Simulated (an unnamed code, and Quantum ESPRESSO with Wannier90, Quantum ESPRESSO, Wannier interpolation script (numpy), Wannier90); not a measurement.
**FeGe: Hall conductivities by two programs**

The same cell of FeGe goes through two programs. Which numbers are robust?

Method: PBE, plane waves, spinors with spin–orbit coupling; Wannier interpolation on the unnamed code's states, and Quantum ESPRESSO with Wannier90.

The database entry behind the starting cell differs from later determinations by our own check (about 0.2 % short), so it need not match the best structure at ambient conditions.

### Step 1. The structure

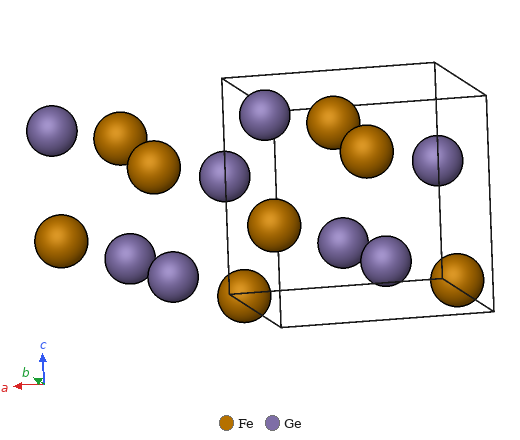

The starting structure, seen from a free direction (iron orange, germanium purple). 2×1×1 cells are drawn.

The cell is taken from the Crystallography Open Database. 

### Step 2. The state with spin–orbit coupling, the unnamed code

Anomalous and spin Hall currents need spin–orbit coupling here, so the states are spinors from the start. The run fixes the density and the energy scale for the windows of the Wannier step. With the coupling on, the direction of the moments lowers the symmetry and decides which components may be finite. A path through the zone is solved too, as a test for the model.

Starting order: parallel moments, majority spin along (0.58, 0.58, 0.58).

Input file input.yaml:

```yaml
crystal:
  lattice:
    - [4.689, 0.0, 0.0]
    - [0.0, 4.689, 0.0]
    - [0.0, 0.0, 4.689]
  atoms:
    - { symbol: Fe, position: [0.135, 0.135, 0.135], spin: 2.8, spin_axis: [0.57735027, 0.57735027, 0.57735027] }
    - { symbol: Fe, position: [0.365, 0.865, 0.635], spin: 2.8, spin_axis: [0.57735027, 0.57735027, 0.57735027] }
    - { symbol: Fe, position: [0.635, 0.365, 0.865], spin: 2.8, spin_axis: [0.57735027, 0.57735027, 0.57735027] }
    - { symbol: Fe, position: [0.865, 0.635, 0.365], spin: 2.8, spin_axis: [0.57735027, 0.57735027, 0.57735027] }
    - { symbol: Ge, position: [0.842, 0.842, 0.842] }
    - { symbol: Ge, position: [0.658, 0.158, 0.342] }
    - { symbol: Ge, position: [0.342, 0.658, 0.158] }
    - { symbol: Ge, position: [0.158, 0.342, 0.658] }
kpoints:
  mp_grid: { grid: [4, 4, 4] }
  band_path:
    path:
      - [0.0, 0.0, 0.0]
      - [0.0, 0.5, 0.0]
      - [0.5, 0.5, 0.0]
      - [0.0, 0.0, 0.0]
      - [0.5, 0.5, 0.5]
      - [0.0, 0.5, 0.0]
    npoints: 15
scf:
  occupations: { method: fermi_dirac, width: 0.05 }
  n_extra_bands: 58
  max_iter: 120
  lower_state_search: "off"
hamiltonian:
  xc: pbe
  pseudopotentials: { kind: nc_fr }
magnetization:
  noncollinear: true
  spin_orbit: true
basis:
  ecutwfc: 860.0
output:
  write_bands: true
  eigenvalues: true
checkpoint:
  write: ck
```

Run with:

```console
$ dft run input.yaml --threads 8 --pin off --max-ram 24576MiB --backend cpu --events-out ev --progress --plain --runs-dir out
```

Numbers of over 12 decimals in the logs are rounded to 6 here.

Log:

```text
Warning: basis.ecutwfc = 860 eV is below the records' recommended 1224.512381 eV, and the density's cutoff is lower with it unless basis.ecutrho_ratio is high enough to keep the records' density cutoff: compare with a run at a higher cutoff
scf.n_extra_bands = 58 over 120 filled bands (N_el = 120.0): the run solves 178 bands
Engine: dft, aarch64-unknown-linux-gnu
Pseudopotentials: kind: nc_fr
[...]
k-point 0: bands = [... 116 lower, 17.2631, 17.2777, 17.8845, 17.9013, 17.9173, 18.0567, 18.0568, 18.7384, ... 54 higher]
  k-point 1: bands = [... 116 lower, 17.1205, 17.5230, 17.7385, 17.9483, 18.0493, 18.1031, 18.2317, 18.4812, ... 54 higher]
  k-point 2: bands = [... 116 lower, 17.1126, 17.1363, 17.7733, 17.7885, 18.0533, 18.0794, 18.3828, 18.3973, ... 54 higher]
  k-point 23: bands = [... 116 lower, 17.2266, 17.4789, 17.5705, 17.7030, 17.7423, 17.8317, 17.9815, 18.4198, ... 54 higher]
[key lines of the parts left out:]
SCF converged after 25 iterations
Magnetization: |M| = 4.5620 μB,  M = (+2.6339, +2.6339, +2.6339) μB
Free energy (F): -23356.712424 eV
Fermi energy:    17.716257 eV
```

Run time: 3.8 min. Hardware: 8 threads of Arm Neoverse V2, shared host; peak memory 6.8 GiB; 29 min of CPU time.

Read from the output:

| Item | Value |
| --- | --- |
| Fermi energy | 17.72 eV |
| magnetization | 4.562 μB |

The run ends ferromagnetic, in the typed pattern.

The cutoff lies under the one recommended for these potentials, to save time; total energies need not be converged at it.

### Step 3. The Wannier set

Hall sums need up to millions of k-points, far too many to solve directly. Wannier functions carry the Hamiltonian from a coarse mesh to any point. States in the frozen window are kept exactly on the mesh, and the wide outer window gives the s and p orbitals states to project on.

Trial orbitals: Fe 4s, Fe 4p, Fe 3d, Ge 4s and Ge 4p (104 spinor functions). The windows are counted from the Fermi energy of the run before: outer to 45.3 eV above it, frozen to 2.0 eV.

input.yaml, the sections that differ from step 2:

```yaml
kpoints:
  mp_grid: { grid: [4, 4, 4] }
checkpoint:
  read: ck
  post_process_only: true
output:
  wannier:
    kmesh: [3, 3, 3]
    projections:
      - { species: Fe, l: s, shell: 4 }
      - { species: Fe, l: p, shell: 4 }
      - { species: Fe, l: d, shell: 3 }
      - { species: Ge, l: s, shell: 4 }
      - { species: Ge, l: p, shell: 4 }
    seedname: w
    disentanglement:
      window: [4.19, 62.98]
      frozen_window: [4.19, 19.72]
      conv_tol: 1.0e-07
      mix: 0.5
    minimise: true
    stability_check: false
    conv_tol: 1.0e-05
    max_iter: 1500
    write_tb: true
    ahc: { kmesh: [9, 9, 9], sigma_tolerance_s_per_cm: 25.0 }
# crystal, scf, hamiltonian, magnetization, basis: as in step 2
```

Log:

```text
Warning: basis.ecutwfc = 860 eV is below the records' recommended 1224.512381 eV, and the density's cutoff is lower with it unless basis.ecutrho_ratio is high enough to keep the records' density cutoff: compare with a run at a higher cutoff
Fe: the file doesn't list 4p, so it is added from the neutral free atom
scf.n_extra_bands = 58 over 120 filled bands (N_el = 120.0): the run solves 178 bands
Engine: dft, aarch64-unknown-linux-gnu
[...]
Error: <dir> MLWF gauge products (tight-binding model / AHC scan) refused: spread minimisation did not converge (1500 line searches; its last line searches changed the spread by 1.5e-5 Å² at most; in the .spreads.toml file omega_d_ang2 is 9.630e-4 of an omega_total_ang2 of 7.598e1) — output.wannier.max_iter raises the budget of line searches: a rerun under a larger one that converges, or whose omega_d_ang2 + omega_od [...]
[key lines of the parts left out:]
Magnetization: |M| = 4.5620 μB,  M = (+2.6339, +2.6339, +2.6339) μB
Free energy (F): -23356.712424 eV
Fermi energy:    17.716257 eV
```

It took 8 min on 8 threads; peak memory 9.9 GiB.

The run ended with an error.

The program's message: “Error: <dir> MLWF gauge products (tight-binding model / AHC scan) refused: spread minimisation did not converge (1500 line searches; its last line searches changed the spread by 1.5e-5 Å² at most; in …”

The step ended without the program's own results. The overlaps were written before that, so the next step builds its model from them.

### Step 4. Sums over the zone

The Berry curvature peaks sharply where spin–orbit coupling splits states near the Fermi energy, so the sum is repeated on finer meshes, and a temperature smooths the occupation step.

A script picks the subspace from the projections, lowers the spread by a short descent, and takes spin and orbital operators from the orthonormalised projections. Pairs of states closer than 0.02 eV are damped in the spin and orbital sums (the key broadening serves the optics alone). Meshes are rounded to multiples of the Wannier mesh, and the results are averaged over the point group, which imposes its zeros and equalities. The tops of the windows are set anew from the energies on the Wannier mesh. The key l_leaves_out drops the listed p shells from the orbital operator. Vectors are given as (σ_yz, σ_zx, σ_xy). The axis is that of the majority spin, which the programs print as a positive magnetization (up less down electrons); the magnetic moment of electrons points against their spin, so papers that count along it give the other sign.

Input file berry.in:

```
seed = w
model = projections
fermi_energy = 17.71626
temperature = 300
threads = 8
electrons = 48
moments = 0.701 0.701 0.701  0.685 0.713 0.698  0.698 0.685 0.713  0.713 0.698 0.685  -0.031 -0.031 -0.031  -0.031 -0.031 -0.031  -0.031 -0.031 -0.031  -0.031 -0.031 -0.031
meshes = 12 12 12  27 27 27  39 39 39
reduce_mesh = true
outer_window = 4.19 62.60
frozen_window = 4.19 19.72
subspace_iterations = 15
spread_steps = 150
start = atomic
l_leaves_out = 5 6 7 8  # p shells of the metals
broadening = 0.2
plane = -0.5 -0.5 -0.0  1 0 0  0 1 0
plane_points = 61
node_window = 0.2
node_mesh = 10
tight_binding_limit = true
bands_file = bands.tsv
path = 0 0 0  0 0.5 0  0.5 0.5 0  0 0 0  0.5 0.5 0.5  0 0.5 0
check_window = 1.5
```

Run with:

```console
$ python berry.py berry.in
```

Log:

```text
Wannier interpolation of Berry-phase quantities

 bands 318, functions 104, k-points 27 (3 3 3), neighbours 6
 states in the outer window: 226 to 245; frozen: 57 to 59
 subspace: Omega_I = 67.9097 A^2 after 15 iterations; least singular value of the projections 1.37e-01; spread descent 150 steps; share on the trial orbitals 0.9849
 total spread 86.5609 A^2
   n      centre (A)                     spread (A^2)
   1    0.3459    0.2608    0.4581     0.8697
   2    0.3481    0.1880    0.5330     0.8720
   3    2.0009    4.4265    2.8028     0.8698
   4    1.9940    4.5022    2.8770     0.8719
   5    2.6896    2.0826    4.2308     0.8695
   6    2.6938    2.1574    4.1563     0.8721
[...]
sums are averaged over 3 operations of the point group (0 with time reversal)
 Fermi level of the model for 48 electrons at 300 K: 17.7187 eV (+2 meV from the typed one)

 bands on the path within 1.5 eV of the Fermi level: miss against the run's own, r.m.s. 20.9 meV, largest 193 meV (3192 levels)
 model ready after 111 s

 anomalous Hall conductivity at the Fermi level (S/cm)
   mesh            T = 0: yz          zx          xy    |  T: yz          zx          xy       seconds   points summed
   12   12   12         56.5        56.5        56.5  |       -37.1       -37.1       -37.1       8.9      1728
   27   27   27         -0.8        -0.8        -0.8  |         0.3         0.3         0.3      33.9      6723
   39   39   39          8.9         8.9         8.9  |         7.0         7.0         7.0      97.3     20007
 mesh 12 12 12: spin Hall z:xy x:yz y:zx      71.4      71.4      71.4; orbital    1177.7    1177.7    1177.7; Nernst   1.208   1.208   1.208
 mesh 27 27 27: spin Hall z:xy x:yz y:zx      95.8      95.8      95.8; orbital    1190.2    1190.2    1190.2; Nernst   0.391   0.391   0.391
 mesh 39 39 39: spin Hall z:xy x:yz y:zx      88.8      88.8      88.8; orbital    1188.8    1188.8    1188.8; Nernst   0.382   0.382   0.382
 without the off-diagonal position elements, mesh 27 27 27, at T:        -0.5        -0.5        -0.5
 largest part removed by the averaging on the shifted mesh 12 12 12 (noise of model and mesh): ahc 46, shc 25, ohc 59

 at the Fermi level, T = 300 K: states below 47.999, density of states 7.573 /eV a cell
 anomalous Nernst conductivity yz zx xy (A/(m K)):     0.382     0.382     0.382
 plasma energies xx yy zz (eV):    2.282    2.282    2.282
 spin moment of the model (muB):    2.714    2.714    2.714
 orbital moment about the atoms (muB):   0.1159   0.1159   0.1159
 spin Hall conductivity ((hbar/e) S/cm); rows current, columns field
   x         1.4      -37.8       -1.4
           -12.6      -15.5       88.8
           -28.7       -6.2       11.2
   y        11.2      -28.7       -6.2
            -1.4        1.4      -37.8
            88.8      -12.6      -15.5
   z       -15.5       88.8      -12.6
            -6.2       11.2      -28.7
           -37.8       -1.4        1.4
 orbital (atom-centred) Hall conductivity ((hbar/e) S/cm); rows current, columns field
   x         4.5       -1.4      -16.4
             0.8        7.5     1188.8
            -8.4    -1310.0      -25.0
   y       -25.0       -8.4    -1310.0
           -16.4        4.5       -1.4
          1188.8        0.8        7.5
   z         7.5     1188.8        0.8
         -1310.0      -25.0       -8.4
            -1.4      -16.4        4.5
 Berry curvature dipole D_ab:   0.0061  -0.0716   0.0145   0.0145   0.0061  -0.0716  -0.0716   0.0145   0.0061

[...]
curvature map on 61 x 61 points: largest |Omega| x y z (A^2)      419.9      228.5     1071.0

 touching points of neighbouring bands within 0.2 eV: 40 found (66 s; the search isn't exhaustive)
    k (fractional)              lower band  E-EF (eV)  Chern number
  -0.1698  -0.4859  -0.0863       47      -0.068 line or unresolved
  -0.4856  -0.0055   0.0334       47       0.065 line or unresolved
  -0.0390  -0.4811  -0.0967       47       0.027 line or unresolved
   0.4901   0.2313   0.4946       51       0.043 line or unresolved
   0.4961  -0.2579   0.4860       51       0.028 line or unresolved
  -0.2277   0.4757  -0.4950       51       0.048 line or unresolved
   0.0101   0.0136   0.1117       47       0.084       -1
  -0.4860  -0.4834  -0.4840       48      -0.176       -1
  -0.4299   0.4987  -0.2697       51       0.044 line or unresolved
  -0.4774   0.4674   0.1562       51       0.087 line or unresolved
   0.3751  -0.3255   0.2916       48      -0.093 line or unresolved
   0.4904   0.3889   0.0892       50       0.120 line or unresolved
   0.3454  -0.2324  -0.4885       50       0.068 line or unresolved
  -0.4919   0.0672   0.4985       49      -0.038 line or unresolved
   0.2566   0.1474   0.3829       50       0.197 line or unresolved
   0.4201   0.4657   0.0092       50       0.124 line or unresolved
   0.3560   0.1938   0.2688       49       0.085 line or unresolved
  -0.4254   0.3751   0.2882       48      -0.146 line or unresolved
   0.2972   0.3785  -0.3198       48      -0.092 line or unresolved
   0.1761   0.0540  -0.1951       48       0.139 line or unresolved
  -0.1927  -0.1947  -0.1982       49       0.100       -1
  -0.2280  -0.4880   0.3478       50       0.069 line or unresolved
  -0.4751  -0.4776  -0.4841       50      -0.131       -1
  -0.3753   0.4863  -0.1032       49       0.133 line or unresolved
  -0.4988  -0.3923   0.1140       50       0.108 line or unresolved
   0.1324  -0.4956  -0.3871       50       0.102 line or unresolved
   0.2042   0.2651   0.3472       49       0.068 line or unresolved
  -0.0592  -0.4019   0.4992       50       0.133 line or unresolved
   0.0240   0.1264   0.0115       47       0.066       -1
   0.0402  -0.1914   0.1718       48       0.143 line or unresolved
   0.1263   0.0102   0.0193       47       0.068       -1
   0.4734   0.4193   0.0129       50       0.120 line or unresolved
   0.0623   0.4923   0.4029       50       0.116 line or unresolved
  -0.3666   0.1800  -0.4961       50       0.092 line or unresolved
   0.1214   0.1148   0.1275       47       0.000       -1
   0.4987   0.4005  -0.0078       49       0.119 line or unresolved
   0.3465   0.3184   0.2918       48      -0.087 line or unresolved
   0.0364  -0.4865   0.3869       49       0.120 line or unresolved
   0.2456   0.3158   0.1911       49       0.082 line or unresolved
   0.0074   0.0071   0.0077       48       0.182       +2

 done after 387 s
```

The job ended after 6.5 min (8 threads; peak memory 1.4 GiB; 27 min of CPU time).

The model follows the run's bands within 1.5 eV of the Fermi energy to 21 meV r.m.s. and 193 meV at worst, inside the 50 and 400 meV that were set as limits.

On the meshes from coarse to fine the Hall conductivity along the spin axis at 300 K reads -64, 1 and 12 S/cm. The value is small, and the last step changes it by about 12.

T = 300 K, mesh [39, 39, 39]. Anomalous Hall conductivity, yz = zx = xy against shift of the Fermi energy, zero at the neutral filling:

```
shift of the Fermi energy (eV)  anomalous Hall conductivity, yz = zx = xy (S/cm)
                         -1.50                                              45.9
                         -1.25                                             -65.1
                         -1.00                                             -76.1
                         -0.75                                              -177
                         -0.50                                              -252
                         -0.25                                              -191
                          0.00                                              7.00
                          0.25                                             -30.6
                          0.50                                             -64.1
                          0.75                                              -102
                          1.00                                               -37
                          1.25                                             -41.8
                          1.50                                             -74.8
```

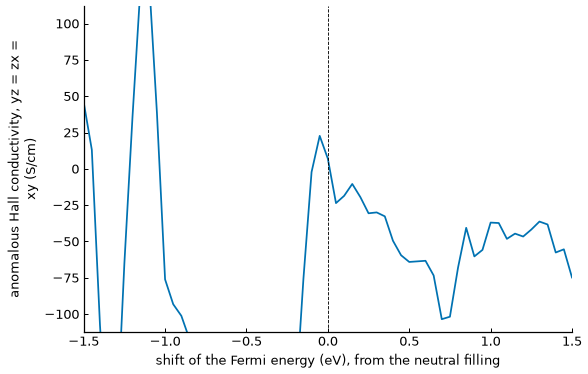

Anomalous Hall conductivity, yz = zx = xy against shift of the Fermi energy.

### Step 5. The state with spin–orbit coupling, Quantum ESPRESSO

The second program starts from the same cell and the same pattern of moments (typed as fractions of the valence charge, somewhat larger).

Starting order: parallel moments, majority spin along (0.58, 0.58, 0.58).

Input file scf.in:

```
&control
  calculation = 'scf', prefix = 'w', outdir = './tmp', pseudo_dir = './pseudo'
/
&system
  ibrav = 0, nat = 8, ntyp = 2
  ecutwfc = 68
  occupations = 'smearing', smearing = 'fd', degauss = 0.003675
  nbnd = 179
  noncolin = .true., lspinorb = .true.
  starting_magnetization(1) = 0.262, angle1(1) = 54.7356, angle2(1) = 45.0000
/
&electrons
  conv_thr = 1e-09, mixing_beta = 0.4, mixing_mode = 'plain', electron_maxstep = 100
/
CELL_PARAMETERS angstrom
 4.68900000 0.00000000 0.00000000
 0.00000000 4.68900000 0.00000000
 0.00000000 0.00000000 4.68900000
ATOMIC_SPECIES
 Fe 1.0 Fe.upf
 Ge 1.0 Ge.upf
ATOMIC_POSITIONS crystal
 Fe 0.13500000 0.13500000 0.13500000
 Fe 0.36500000 0.86500000 0.63500000
 Fe 0.63500000 0.36500000 0.86500000
 Fe 0.86500000 0.63500000 0.36500000
 Ge 0.84200000 0.84200000 0.84200000
 Ge 0.65800000 0.15800000 0.34200000
 Ge 0.34200000 0.65800000 0.15800000
 Ge 0.15800000 0.34200000 0.65800000
K_POINTS automatic
 4 4 4 0 0 0
```

Run with:

```console
$ OMP_NUM_THREADS=1 mpirun -n 8 pw.x -nk 8 -in scf.in > scf.out
```

Log:

```text
[excerpt: banner, timings and solver notes left out]
Program PWSCF v.7.5 starts
     bravais-lattice index     =            0
     lattice parameter (alat)  =       8.8609  a.u.
     unit-cell volume          =     695.7245 (a.u.)^3
     number of atoms/cell      =            8
     number of atomic types    =            2
     number of electrons       =       120.00
     number of Kohn-Sham states=          179
[...]
Called by *egterg:
     Called by h_psi:
     General routines
     Parallel routines
=------------------------------------------------------------------------------=
   JOB DONE.
=------------------------------------------------------------------------------=
=------------------------------------------------------------------------------=
   JOB DONE.
=------------------------------------------------------------------------------=
[key lines of the parts left out:]
total magnetization       =     2.64     2.64     2.64 Bohr mag/cell
!    total energy              =   -1716.92552708 Ry
the Fermi energy is    17.7160 ev
convergence has been achieved in  24 iterations
```

Read from the output:

* Fermi energy: 17.72 eV
* magnetization: 2.64, 2.64, 2.64 μB
* absolute magnetization: 5.91 μB

The run ends ferromagnetic, in the typed pattern.

(Continued in part 2 of 2.)

[Logs and program files are shortened in this print: banners, set-up blocks, solver, clock and traceback lines can be left out without a mark of their own.]

[Logs are printed without paths, hosts, clocks, repeated set-up lines and the standing remarks that a program may print on its own settings, such as how far it seeks lower states.]

[Hosts, paths, dates, database ids (printed as entryN), source tags and the programs' standing remarks are cut or masked in the printed files.]

[Where a cell is said to come from a database of computed structures, the database is the Materials Project.]

[Lattice constants of own cells that a recipe calls measured were typed without a cited source.]
